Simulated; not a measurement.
# Ba2Cu(PO4)2: orbital moments and g values

Wanted: g and the hyperfine couplings of Ba2Cu(PO4)2. The results are then compared with published measurements.

Method: DFT, PBEsol+U, plane-wave PAW, PAW set soft_2, collinear spin, scalar-relativistic.

**1. Set-up**

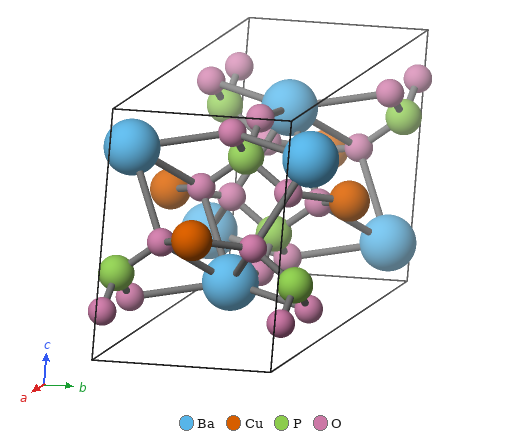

The starting structure, seen slightly off an axis (barium blue, copper orange, phosphorus green, oxygen pink). This picture shows the conventional cell, with its axes. Some periodic images of atoms are drawn too.

The structure is a relaxed one from the Materials Project, so its cell can be off by a few per cent.

The primitive cell that is run holds one Cu ion, whose images are parallel to it.

**2. The main run**

One collinear run gives the spin density, also at the nuclei; a second pass then couples the two spin channels by spin-orbit coupling for several directions of the moment, which gives orbital moments and direction energies. U = 5 eV on Cu is meant to offset the tendency of semilocal functionals to spread the spin.

Contents of input.yaml:

```yaml
crystal:
  lattice:
    - [6.1174097331, -2.57168958, 0.0]
    - [6.1174097331, 2.57168958, 0.0]
    - [-1.8716624189, 0.0, 6.6578749769]
  atoms:
    - { symbol: Ba, position: [0.17358797, 0.17358797, 0.21515299] }
    - { symbol: Ba, position: [0.82641203, 0.82641203, 0.78484701] }
    - { symbol: Cu, position: [0.5, 0.5, 0.5], spin: 1.0 }
    - { symbol: P, position: [0.13273214, 0.13273214, 0.701389] }
    - { symbol: P, position: [0.86726786, 0.86726786, 0.298611] }
    - { symbol: O, position: [0.2542845, 0.2542845, 0.84053763] }
    - { symbol: O, position: [0.95314137, 0.95314137, 0.1770632] }
    - { symbol: O, position: [0.04685863, 0.04685863, 0.8229368] }
    - { symbol: O, position: [0.7457155, 0.7457155, 0.15946237] }
    - { symbol: O, position: [0.36483697, 0.8775571, 0.56313542] }
    - { symbol: O, position: [0.1224429, 0.63516303, 0.43686458] }
    - { symbol: O, position: [0.63516303, 0.1224429, 0.43686458] }
    - { symbol: O, position: [0.8775571, 0.36483697, 0.56313542] }
magnetization:
  spin_polarized: true
kpoints:
  mp_grid: { grid: [3, 3, 3] }
scf:
  lower_state_search: "off"
  occupations: { method: fermi_dirac, width: 0.01 }
hamiltonian:
  xc: pbesol
  hubbard: [{ species: Cu, l: d, u_eff: 5 }]
output:
  efg:
    contact_densities: true
    quadrupole_moments_barn: { Ba: 0.236, Cu: -0.22, O: -0.02558 }
  forces: true
  eigenstates:
    nscf_kmesh: { grid: [3, 3, 3] }
    top_band: c81
    magnetocrystalline_anisotropy:
      directions: [[1, 0, 0], [0, 1, 0], [0, 0, 1], [1, 1, 0], [1, 0, 1], [0, 1, 1]]
# [... lines on directions and stored grids left out ...]
```

On the command line:

```
$ dft run input.yaml --threads 4 --pin off --max-ram 9216MiB --backend cpu --events-out ev --progress --plain --runs-dir out
```

Numbers of over 12 decimals in the logs are rounded to 6 here.

The log of the run:

```text
[...]
Ba: output.efg is read without spin–orbit coupling, which moves field gradients at and beside such atoms by some per cent and up to a factor of two; PAW files take it under magnetization.noncollinear and magnetization.spin_orbit
Engine: dft, aarch64-unknown-linux-gnu
Pseudopotentials: kind: paw
Pseudopotential: Ba, paw, valence charge 10, recommended cutoff 420 eV (normal), Ba.paw
Pseudopotential: Cu, paw, valence charge 19, recommended cutoff 420 eV (normal), Cu.paw
Pseudopotential: P, paw, valence charge 5, recommended cutoff 420 eV (normal), P.paw
Pseudopotential: O, paw, valence charge 6, recommended cutoff 420 eV (normal), O.paw
Functional definition: PBEsol
  exchange = pbesol_x
  correlation = pbesol_c
Crystal: 13 atoms, lattice volume = 209.484 Å³
Basis set: ecut = 420 eV, 4103 PW (Γ), exchange–correlation on 90×90×96 points (8 copies of the dense FFT grid, shifted against one another)
Bands: 62, of which v1, the nominal top of the filled ones, is band 49 counted from 1 (48 counted from 0)
Symmetry: 4 space group operations
Space group: C2/m (ITA 12), of the structure as read, at distance tolerance 5.9e-5 Å
Magnetic group: BNS 12.58 (UNI 65), of the structure as read, at distance tolerance 5.9e-5 Å
k-points: 10 of 27
Non-local potential: Ba, projectors of the file, l = 0: 3, l = 1: 2, l = 2: 2, l = 3: 2
Non-local potential: Cu, projectors of the file, l = 0: 3, l = 1: 2, l = 2: 3, l = 3: 1
Non-local potential: P, projectors of the file, l = 0: 2, l = 1: 2, l = 2: 2
Non-local potential: O, projectors of the file, l = 0: 2, l = 1: 2, l = 2: 1
PAW form: soft (Blöchl's): semilocal exchange-correlation on the pseudo side does not see the compensation charge
PAW frozen core: Ba, regenerated for the run's functional, and the local potential with it (the file was generated under x = pbe(κ = 0.804, μ = 0.219515), c = pbe(β = 0.066725))
PAW frozen core: Cu, regenerated for the run's functional, and the local potential with it (the file was generated under x = pbe(κ = 0.804, μ = 0.219515), c = pbe(β = 0.066725))
PAW frozen core: P, regenerated for the run's functional, and the local potential with it (the file was generated under x = pbe(κ = 0.804, μ = 0.219515), c = pbe(β = 0.066725))
PAW frozen core: O, regenerated for the run's functional, and the local potential with it (the file was generated under x = pbe(κ = 0.804, μ = 0.219515), c = pbe(β = 0.066725))
PAW one-centre angular grid: Ba, 194 points (default); XC on 64 Gauss nodes
PAW one-centre angular grid: Cu, 590 points (default); XC on 64 Gauss nodes
PAW one-centre angular grid: P, 110 points (default); XC on 64 Gauss nodes
PAW one-centre angular grid: O, 110 points (default); XC on 64 Gauss nodes
Initial density: superposition of atomic densities (chi_scale 0.1, normalization cell, long waves kept (reshape's long-wave potential 0.05 eV rms))
Starting moments: Σ|m| = 1 μB on 1 of 13 sites
Initial wavefunctions: pseudopotential atomic-orbital guess
Functional: x = pbesol(κ = 0.804, μ = 0.123457), c = pbesol(β = 0.046)
SCF iter   1: F=—  HF=-24295.750191 eV  |F-HF|=—  |Δ(HF+E_count)|=         —  Δρ=4.93e-2 (↑3.05e-2 ↓4.93e-2)  dr2=1.34e1  dr2_m=1.16e0  M=0.535 μB ∫|m|=0.572 μB  β_m=0.30  ethr=3.10e-3  ⟨swp⟩=11.9  Hψ=7637  notcnv=0  defer=39
preconditioner: auto → Kerker (q_TF=auto, 2.400 Å⁻¹)  [metal: Δε(μ)=0.022 eV  Ē_g=13.191 eV  σ=0.010 eV  W_gap=0.45  n_scr=40 (ndim 8)  ℏωp=23.7 eV  f_vac=0.062  D(μ)=7.34/eV (n_scr^D=58)]
spin=Collinear: Kerker preconditioning applied to the charge; magnetization (m = ρ↑ − ρ↓) channel mixes plain (no charge-response kernel on spin).
SCF iter   2: F=—  HF=-24294.273540 eV  |F-HF|=—  |Δ(HF+E_count)|=    1.48e0  Δρ=2.54e-2 (↑2.39e-2 ↓2.54e-2)  dr2=7.87e0  dr2_m=1.62e-1  M=0.999 μB ∫|m|=1.046 μB  β_m=0.30  ethr=3.10e-3  ⟨swp⟩=3.6  Hψ=2213  notcnv=0  defer=133
preconditioner: auto → Resta (q_TF=auto, 2.400 Å⁻¹)  ε∞=4.2  [insulator: Δε(μ)=0.112 eV  Ē_g=13.255 eV  σ=0.010 eV  W_gap=0.99  n_scr=40 (ndim 8)  ℏωp=23.7 eV  f_vac=0.068  D(μ)=0.10/eV (n_scr^D=0)  ε∞_Penn≈4.2]
spin=Collinear: Resta preconditioning applied to the charge; magnetization (m = ρ↑ − ρ↓) channel mixes plain (no charge-response kernel on spin).
SCF iter   3: F=—  HF=-24292.696019 eV  |F-HF|=—  |Δ(HF+E_count)|=    1.58e0  Δρ=1.65e-2 (↑1.18e-2 ↓1.65e-2)  dr2=2.56e0  dr2_m=1.01e-1  M=1.000 μB ∫|m|=1.049 μB  β_m=0.30  ethr=3.10e-3  ⟨swp⟩=5.0  Hψ=2538  notcnv=0  defer=134
SCF iter   4: F=—  HF=-24292.008101 eV  |F-HF|=—  |Δ(HF+E_count)|=   6.88e-1  Δρ=7.25e-3 (↑7.25e-3 ↓7.02e-3)  dr2=4.47e-1  dr2_m=3.33e-2  M=1.000 μB ∫|m|=1.064 μB  β_m=0.30  ethr=2.64e-3  ⟨swp⟩=5.6  Hψ=2474  notcnv=0  defer=137
SCF iter   5: F=—  HF=-24292.028426 eV  |F-HF|=—  |Δ(HF+E_count)|=   2.03e-2  Δρ=5.72e-3 (↑5.37e-3 ↓5.72e-3)  dr2=1.84e-1  dr2_m=2.11e-2  M=1.000 μB ∫|m|=1.071 μB  β_m=1.00  ethr=4.61e-4  ⟨swp⟩=5.8  Hψ=2642  notcnv=0  defer=138
SCF iter   6: F=—  HF=-24292.072610 eV  |F-HF|=—  |Δ(HF+E_count)|=   4.42e-2  Δρ=2.31e-3 (↑1.53e-3 ↓2.31e-3)  dr2=2.92e-2  dr2_m=1.22e-3  M=1.000 μB ∫|m|=1.087 μB  β_m=0.30  ethr=1.90e-4  ⟨swp⟩=5.0  Hψ=2108  notcnv=0  defer=138
[...]
SCF iter  10: F=—  HF=-24292.151514 eV  |F-HF|=—  |Δ(HF+E_count)|=   7.64e-3  Δρ=1.25e-3 (↑2.80e-4 ↓1.25e-3)  dr2=3.84e-3  dr2_m=4.72e-4  M=1.000 μB ∫|m|=1.092 μB  β_m=1.00  ethr=7.04e-7  ⟨swp⟩=3.2  Hψ=2261  notcnv=0  defer=138
[...]
SCF iter  12: F=—  HF=-24292.158357 eV  |F-HF|=—  |Δ(HF+E_count)|=   2.52e-3  Δρ=1.26e-4 (↑9.66e-5 ↓1.26e-4)  dr2=1.21e-4  dr2_m=2.46e-6  M=1.000 μB ∫|m|=1.091 μB  β_m=0.30  ethr=7.04e-7  ⟨swp⟩=4.0  Hψ=2203  notcnv=0  defer=138
Mixer restart at iter 12: flushing history
spin-set hold released at iteration 12 (site moments contracting): the magnetisation degrees of freedom join the quasi-Newton model from the next iteration; the mixer history was flushed
SCF iter  13: F=—  HF=-24292.160158 eV  |F-HF|=—  |Δ(HF+E_count)|=   1.80e-3  Δρ=4.06e-4 (↑7.51e-5 ↓4.06e-4)  dr2=4.19e-4  dr2_m=8.06e-5  M=1.000 μB ∫|m|=1.091 μB  β_m=0.65  ethr=1.25e-7  ⟨swp⟩=2.0  Hψ=2192  notcnv=0  defer=138
SCF iter  14: F=—  HF=-24292.162593 eV  |F-HF|=—  |Δ(HF+E_count)|=   2.43e-3  Δρ=3.05e-4 (↑3.05e-4 ↓2.03e-4)  dr2=1.16e-4  dr2_m=8.22e-5  M=1.000 μB ∫|m|=1.090 μB  β_m=0.82  ethr=1.25e-7  ⟨swp⟩=3.7  Hψ=2726  notcnv=0  defer=138
SCF iter  15: F=—  HF=-24292.163125 eV  |F-HF|=—  |Δ(HF+E_count)|=   5.33e-4  Δρ=6.36e-4 (↑2.20e-4 ↓6.36e-4)  dr2=1.06e-3  dr2_m=9.16e-5  M=1.000 μB ∫|m|=1.090 μB  β_m=0.70  ethr=1.20e-7  ⟨swp⟩=2.6  Hψ=2346  notcnv=0  defer=138
SCF iter  16: F=—  HF=-24292.162842 eV  |F-HF|=—  |Δ(HF+E_count)|=   2.84e-4  Δρ=5.54e-5 (↑3.89e-5 ↓5.54e-5)  dr2=9.78e-6  dr2_m=2.60e-7  M=1.000 μB ∫|m|=1.089 μB  β_m=0.73  ethr=1.20e-7  ⟨swp⟩=3.2  Hψ=2454  notcnv=0  defer=138
SCF iter  17: F=—  HF=-24292.162843 eV  |F-HF|=—  |Δ(HF+E_count)|=   1.57e-6  Δρ=3.11e-5 (↑2.05e-5 ↓3.11e-5)  dr2=3.41e-6  dr2_m=1.93e-7  M=1.000 μB ∫|m|=1.089 μB  β_m=0.86  ethr=1.01e-8  ⟨swp⟩=2.0  Hψ=2072  notcnv=0  defer=138
SCF iter  18: F=—  HF=-24292.162844 eV  |F-HF|=—  |Δ(HF+E_count)|=   4.37e-7  Δρ=9.58e-6 (↑8.40e-6 ↓9.58e-6)  dr2=5.04e-7  dr2_m=2.66e-9  M=1.000 μB ∫|m|=1.089 μB  β_m=0.85  ethr=3.52e-9  ⟨swp⟩=2.0  Hψ=1927  notcnv=0  defer=138
SCF iter  19: F=—  HF=-24292.162844 eV  |F-HF|=—  |Δ(HF+E_count)|=   1.12e-8  Δρ=5.13e-6 (↑3.72e-6 ↓5.13e-6)  dr2=1.18e-7  dr2_m=4.42e-9  M=1.000 μB ∫|m|=1.089 μB  β_m=0.79  ethr=5.20e-10  ⟨swp⟩=2.1  Hψ=2106  notcnv=0  defer=138
SCF iter  20: F=-24292.162844 eV  HF=-24292.162844 eV  |F-HF|=9.85e-9  |Δ(HF+E_count)|=   4.93e-9  Δρ=2.25e-6 (↑1.33e-6 ↓2.25e-6)  dr2=2.25e-8  dr2_m=9.70e-10  M=1.000 μB ∫|m|=1.089 μB  ethr=1.03e-10  ⟨swp⟩=31.2  Hψ=13708  notcnv=0
SCF 1 converged in 20 iterations: F = -24292.162844 eV  dr2 = 2.25e-8
  greatest PAW one-centre occupation: 1.000 electrons in one spin orbital (limit 2), on the Cu atom at site 2 (counted from 0), in its partial waves of l = 0
NSCF: frozen V_eff on 10 k-points
Magnetocrystalline anisotropy: 0 of 10 k-points coupled
Magnetocrystalline anisotropy: 10 of 10 k-points coupled
SCF converged after 20 iterations
Magnetization: 1.0000 μB (49.0000 up, 48.0000 down)
Absolute magnetization: 1.0752 μB (∫|ρ↑−ρ↓|, with the PAW one-centre terms)
Spin contamination: 0.0009 ħ² per cell (⟨S²⟩ above its minimum at these occupations)
Per-site moments (μB) at R_I (Å): [(0.000229452, 1.088196), (0.000229452, 1.088196), (0.649872, 0.801734), (0.00149174, 0.624026), (0.00149174, 0.624026), (0.015629, 0.634117), (0.000819256, 0.624026), (0.000819256, 0.624026), (0.015629, 0.634117), (0.060027, 0.643216), (0.060027, 0.643216), (0.060027, 0.643216), (0.060027, 0.643216)]
Free energy (F): -24292.162844 eV
Harris-Foulkes:  -24292.162844 eV  (|F-HF|=9.85e-9)
Internal energy: -24292.162844 eV  (E = F + TS)
E sigma→0 (E₀):  -24292.162844 eV
Fermi energy:    5.924593 eV
[...]
--- Forces (eV/Å), atoms counted from 1 ---
  atom   1  Ba    -0.01259349     0.00000000    -0.02206196
  atom   2  Ba     0.01259349     0.00000000     0.02206196
  atom   3  Cu     0.00000000     0.00000000     0.00000000
  atom   4  P     -0.08995859     0.00000000    -0.04689310
  atom   5  P      0.08995859     0.00000000     0.04689310
  atom   6  O      0.47112822     0.00000000     0.30686156
  atom   7  O      0.64778619     0.00000000    -0.46387450
  atom   8  O     -0.64778619     0.00000000     0.46387450
  atom   9  O     -0.47112822     0.00000000    -0.30686156
  atom  10  O      0.19735547    -0.40757413    -0.30646746
  atom  11  O     -0.19735547    -0.40757413     0.30646746
  atom  12  O     -0.19735547     0.40757413     0.30646746
  atom  13  O      0.19735547     0.40757413    -0.30646746
  max |Σ_I F_I| component: 1.94e-16 eV/Å
--- PAW observables at the nuclei: V_zz in 10²¹ V/m², potentials from the cell's mean, atoms counted from 1 ---
[...]
atom   2  Ba V_zz =    -5.333239   η = 0.3281   by run symmetry: allowed   C_q = -30.4339 MHz
            electrostatic potential = -9621.688855 V   contact ρ = 2062629.775472 e/Å³   contact ρ_s (e/Å³): all electrons -0.030556, valence -0.030261
  atom   3  Cu V_zz =    -7.884553   η = 0.0487   by run symmetry: allowed   C_q = +41.9425 MHz
            electrostatic potential = -3752.237571 V   contact ρ = 147243.020522 e/Å³   contact ρ_s (e/Å³): all electrons -1.601761, valence +0.596807
[...]
atom  10  O  V_zz =    +8.577866   η = 0.5801   by run symmetry: allowed   C_q = -5.3056 MHz
            electrostatic potential = -621.332800 V   contact ρ = 2142.654255 e/Å³   contact ρ_s (e/Å³): all electrons +0.526955, valence +0.636931
  atom  11  O  V_zz =    +8.577866   η = 0.5801   by run symmetry: allowed   C_q = -5.3056 MHz
            electrostatic potential = -621.332800 V   contact ρ = 2142.654255 e/Å³   contact ρ_s (e/Å³): all electrons +0.526955, valence +0.636931
  atom  12  O  V_zz =    +8.577866   η = 0.5801   by run symmetry: allowed   C_q = -5.3056 MHz
            electrostatic potential = -621.332800 V   contact ρ = 2142.654255 e/Å³   contact ρ_s (e/Å³): all electrons +0.526955, valence +0.636931
  atom  13  O  V_zz =    +8.577866   η = 0.5801   by run symmetry: allowed   C_q = -5.3056 MHz
            electrostatic potential = -621.332800 V   contact ρ = 2142.654255 e/Å³   contact ρ_s (e/Å³): all electrons +0.526955, valence +0.636931
--- Band table (eV; the first three rows and the last of 20) ---
[...]
Occupation matrices written to <dir>
```

Elapsed: 73 s, on 4 threads of Arm Neoverse V1, shared host; peak memory 1.1 GiB.

The cell carries 1.00 μB, S = 1/2 on each ion. Cu (atom 3) has 4 O at 1.94 Å round it and 0.65 μB in its sphere.

The spin-orbit pass, by direction of the magnetisation (its table summed over the atoms):

| direction | energy (meV) | orbital moment (μB) | on atom 3 (μB) |
| --- | --- | --- | --- |
| [1 0 0] | 0.0000 | 0.0467 | 0.0488 |
| [0 1 0] | -0.0625 | 0.0335 | 0.0365 |
| [0 0 1] | 0.3235 | 0.1078 | 0.1151 |
| [1 1 0] | -0.0312 | 0.0401 | 0.0427 |
| [1 0 1] | 0.0078 | 0.0495 | 0.0515 |
| [0 1 1] | 0.1303 | 0.0706 | 0.0758 |

With g(n) = 2.0023 + L(n)/S, L and S summed over the cell's ions (S = 1/2), fitted to a symmetric tensor and averaged over the point group, the principal values are:

| g | axis x | axis y | axis z |
| --- | --- | --- | --- |
| 2.0693 | 0.00 | 1.00 | 0.00 |
| 2.0744 | 0.93 | 0.00 | 0.36 |
| 2.2392 | -0.36 | 0.00 | 0.93 |

For S = 1/2 there is no zero-field splitting, so the direction energies aren't used.

Contact couplings, A_iso = (4μ₀/3h) μB g_N μN ρ_s(0)/2S, with the ion's S:

| atom | nucleus | atoms with this value | A_iso (MHz) |
| --- | --- | --- | --- |
| 3 | ⁶³Cu | 1 | -281.2 |
| 10 | ¹⁷O | 4 | -47.3 |
| 4 | ³¹P | 2 | 6.9 |
| 1 | ¹³⁷Ba | 2 | -2.3 |
| 6 | ¹⁷O | 2 | -1.9 |
| 7 | ¹⁷O | 2 | 0.7 |

The ion's own value rests on core polarisation and comes out too small in this program at this level.

**3. Levels and settings side by side**

No level is known beforehand to be right for these quantities, so the functional, U, numerical settings and the positions are varied. All functionals run on PAW datasets made for PBE.

Times are on 4 threads of Arm Neoverse V1, shared host.

| run | mesh | time | moment (μB) | g₁ | g₂ | g₃ | A_iso ⁶³Cu (MHz) | A_iso ¹⁷O (MHz) |
| --- | --- | --- | --- | --- | --- | --- | --- | --- |
| PBEsol+U Cu 5 eV | 3×3×3 | 73 s | 1.00 | 2.0693 | 2.0744 | 2.2392 | -281.2 | -47.3 |
| PBEsol | 3×3×3 | 70 s | 1.00 | 2.0598 | 2.0651 | 2.2128 | -299.0 | -48.4 |
| LDA | 3×3×3 | 33 s | 1.00 | 2.0612 | 2.0672 | 2.2262 | -252.5 | -47.9 |
| PBEsol+U Cu 3 eV | 3×3×3 | 71 s | 1.00 | 2.0647 | 2.0699 | 2.2269 | -287.0 | -47.9 |
| PBEsol+U Cu 7.5 eV | 3×3×3 | 75 s | 1.00 | 2.0778 | 2.0827 | 2.2610 | -275.6 | -45.8 |
| r2SCAN | 3×3×3 | 53 s | 1.00 | - | - | - | -338.8 | -53.6 |
| PBEsol+U Cu 5 eV, relaxed positions | 3×3×3 | 73 s | 1.00 | 2.0693 | 2.0745 | 2.2387 | -281.3 | -45.7 |
| PBEsol+U Cu 5 eV, coarser mesh | 2×2×2 | 61 s | 1.00 | 2.0695 | 2.0747 | 2.2404 | -281.2 | -46.5 |
| PBEsol+U Cu 5 eV, finer mesh | 5×5×3 | 1.7 min | 1.00 | 2.0694 | 2.0744 | 2.2393 | -281.2 | -47.4 |
| PBEsol+U Cu 5 eV, 50 % more empty bands | 3×3×3 | 78 s | 1.00 | 2.0690 | 2.0740 | 2.2381 | -281.2 | -47.3 |
| PBEsol+U Cu 5 eV, cutoff 750 eV | 3×3×3 | 99 s | 1.00 | 2.0693 | 2.0744 | 2.2392 | -280.4 | -47.3 |
| PBEsol+U Cu 5 eV, cutoff 350 eV | 3×3×3 | 67 s | 1.00 | 2.0690 | 2.0741 | 2.2383 | -280.6 | -47.2 |
| PBEsol+U Cu 5 eV, smearing 0.05 eV | 3×3×3 | 74 s | 1.00 | 2.0693 | 2.0744 | 2.2392 | -281.2 | -47.3 |
| LDA+U Cu 5 eV | 3×3×3 | 33 s | 1.00 | 2.0697 | 2.0755 | 2.2519 | -238.7 | -47.3 |
| HSE06 | 2×2×2 | 64 s | 1.00 | - | - | - | -430.3 | -51.8 |

**4. A run with a fault**

One setting is now spoilt on purpose, to see whether the program objects and how far the results move.

input.yaml: that of step 2 with these lines changed.

```diff
@@ -27,4 +27,3 @@
 hamiltonian:
-  xc: pbesol
-  hubbard: [{ species: Cu, l: d, u_eff: 5 }]
+  xc: hse06
 output:
@@ -39,2 +38 @@
       directions: [[1, 0, 0], [0, 1, 0], [0, 0, 1], [1, 1, 0], [1, 0, 1], [0, 1, 1]]
-# [... lines on directions and stored grids left out ...]
```

The log of the run:

```text
Error: output.eigenstates.magnetocrystalline_anisotropy with hamiltonian.xc: <hybrid> — how exact exchange answers the magnetisation across the run's that the coupling raises is not made; drop magnetocrystalline_anisotropy, or use a semilocal functional
```

Wall time 0.02 s (4 threads); peak memory 0.032 GiB.

The program refused the input. The fault: the pass isn't served under hybrids. The fix: run the pass with a semilocal functional, with U if needed.

**5. Comparison with measurements**

| quantity | measured | calculated | run | agreement |
| --- | --- | --- | --- | --- |
| mean of the principal g values | 2.15 [1] | 2.128 (2.128 relaxed) | PBEsol+U Cu 5 eV | 85 % of the shift from 2.0023 |

[1] EPR powder spectra; “Study of one-dimensional nature of (Sr,Ba)2Cu(PO4)2 and BaCuP2O7 via 31P NMR” (2004; arxiv:cond-mat/0408530). In a concentrated magnet the measured line also shifts with demagnetisation and short-range order, most at low temperature and high field.

**6. Summary of results**

```
spin                : S = 1/2 on Cu (as for Cu²⁺ d⁹), 4 O at 1.94 Å
g                   : 2.0693, 2.0744, 2.2392
A_iso on Cu, atom 3 : -281.2 MHz (⁶³Cu), unsettled: -430.3 to -238.7 over the runs
A_iso on O, atom 10 : -47.3 MHz (¹⁷O)
A_iso on P, atom 4  : 6.9 MHz (³¹P), unsettled: 3.9 to 7.8 over the runs
A_iso on Ba, atom 1 : -2.3 MHz (¹³⁷Ba), unsettled: -3.6 to -2.0 over the runs
```

**Reading.** As a paramagnet of local spins, Ba2Cu(PO4)2 has S = 1/2 on each ion and g = 2.0693, 2.0744, 2.2392 (PBEsol+U Cu 5 eV); the run puts the contact coupling on Cu at -281 MHz. Against experiment the mean of the principal g values is off by -0.022. The shift is positive: in a shell more than half full the orbital moment adds to the spin. One large and two small shifts mark a hole in the d(x²−y²) orbital of a flat or pyramidal site. The mean g shift is +0.110 at U = 0 eV, +0.118 at U = 3 eV, +0.125 at U = 5 eV and +0.138 at U = 7.5 eV. The changes tried in mesh, the number of bands, cutoff and smearing move g by 0.0012 at most. Over the levels the principal g values move by up to 0.0482. The hybrid run has a coarser mesh, so its couplings may mix the effects of exchange and sampling. Relaxing moves the coupling on P (atom 4) from 6.9 to 4.3 MHz, so it isn't settled. Relaxing the positions moves the mean g by -0.0001. Forces of up to 0.8 eV/Å remain on the given positions, so the site's shape, and with it g and the couplings, may be off. Orbital moments are counted in the atomic spheres alone, and such calculations usually give late ions like this one too small a g shift. The contact coupling of a d ion comes from core polarisation, which the runs underestimate, at times by more than half, by the functional and perhaps by the program's treatment of the core; the orbital part of the hyperfine coupling isn't included. Contact couplings are scalar-relativistic, without spin-orbit terms, which matters on the heavy nuclei. The parallel pattern is a device, not a claim about the crystal's order. In it the couplings also hold the fields sent by neighbouring ions, which cancel in part in other patterns, so they aren't those of a dilute ion.

Not shown: 1 run that was refused, 1 run that did not converge and 1 run that ended in an error.

[Logs are printed without paths, hosts, clocks, repeated set-up lines and the standing remarks that a program may print on its own settings, such as how far it seeks lower states.]

[Hosts, paths, dates, database ids (printed as entryN), source tags and the programs' standing remarks are cut or masked in the printed files.]

[A later check with an all-electron program, on Mn²⁺ in one crystal, gave about the same coupling, so for Mn the shortfall against experiment is probably not the program's treatment of the core; other ions were not checked so.]
